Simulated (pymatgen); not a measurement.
# Ti₄CoBi₂ seen with X-rays and with neutrons

Ti₄CoBi₂ (space group I4/mcm, No. 140); a = 10.560 Å and c = 4.853 Å (computed by DFT). The two patterns below are simulations from the same structure, for Cu Kα₁ radiation (1.5406 Å) and neutrons of 1.1545 Å (without magnetic scattering). The axis d doesn’t depend on the wavelength, so lines of the same planes stand at the same place.

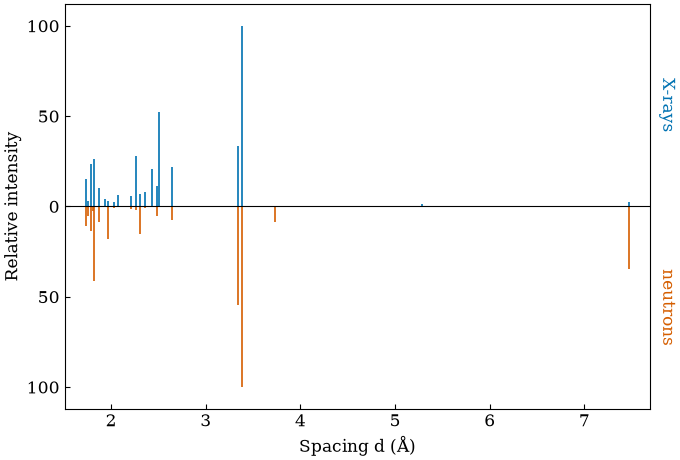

(211), at d = 3.385 Å, is the strongest line with both in the range shown. (110) goes from 3 % with X-rays to 35 % with neutrons. (411) goes from 28 % with X-rays to 2 % with neutrons. X-rays scatter from electrons, so Bi with 83 of them outweighs Ti with 22, and the atoms' scattering falls off towards small d. Neutrons scatter from nuclei, without such a fall-off, and with scattering lengths that have nothing to do with the number of electrons: 8.5 fm for Bi, 2.5 fm for Co and −3.4 fm for Ti. The negative sign of Ti means a phase opposite to that of the other nuclei. The X-ray pattern was computed with B factors of 0.9 to 1.1 Å², the neutron pattern with B factors of 0.8 to 1.7 Å². Both patterns are scaled to their strongest line in the range shown; lines under about 0.5 % are missing. The run says nothing on whether this crystal structure is the stable one.

Run times and hardware (pymatgen, Ti4CoBi2), all on 1 thread of Arm Neoverse V2, shared host:

| run | wall time |
| --- | --- |
| X-ray powder pattern | 1.2 s |
| neutron powder pattern | 1.4 s |
